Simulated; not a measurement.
# Which axis? Three views of RbNiCl₃

RbNiCl₃, hexagonal, space group P6₃/mmc (No. 194); a = 6.883 Å and c = 5.771 Å. Cell and atoms were relaxed with PBEsol.

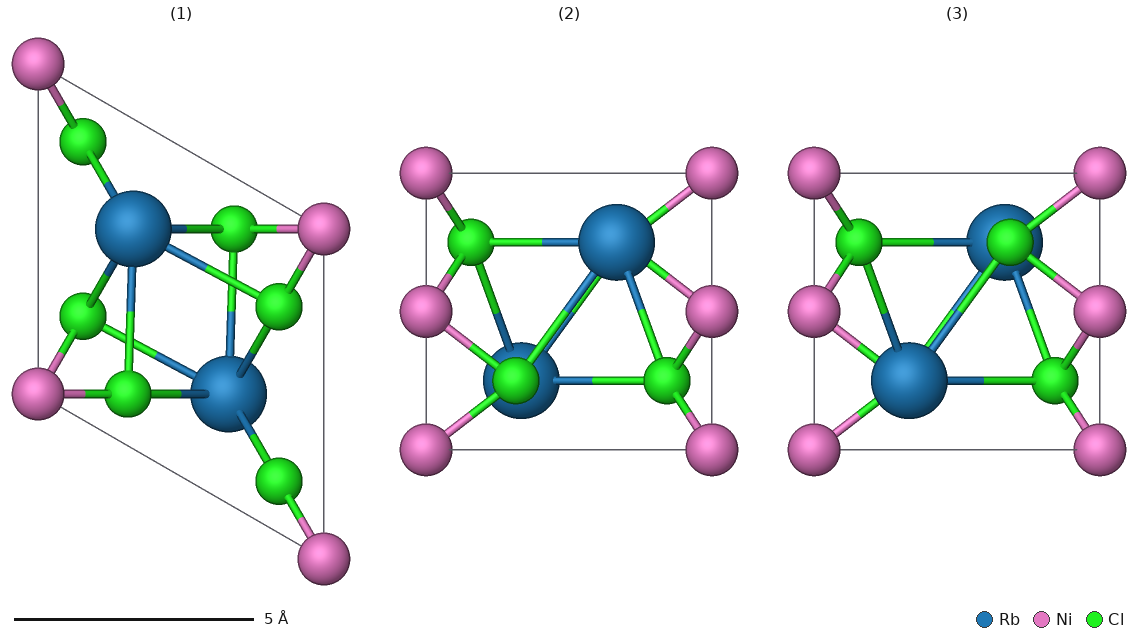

**Which panel looks down c?** Panel (1). Down c the outline of a hexagonal cell is a rhombus with angles of 60° and 120°, 6.88 Å on a side. The other two show rectangles of 5.96 by 5.77 Å, since a and b make an angle of 120° and so one of them is seen foreshortened.

Atoms that lie behind one another merge in such a view: the 20 balls drawn show at 12 places down a, 12 places down b and 12 places down c.

Measured cost: 65 s on 8 threads of Arm Neoverse V1, shared host (cell relaxation, PBEsol, spin-polarised, RbNiCl3, 10 atoms, k-mesh 6×6×6, cutoff 420 eV).
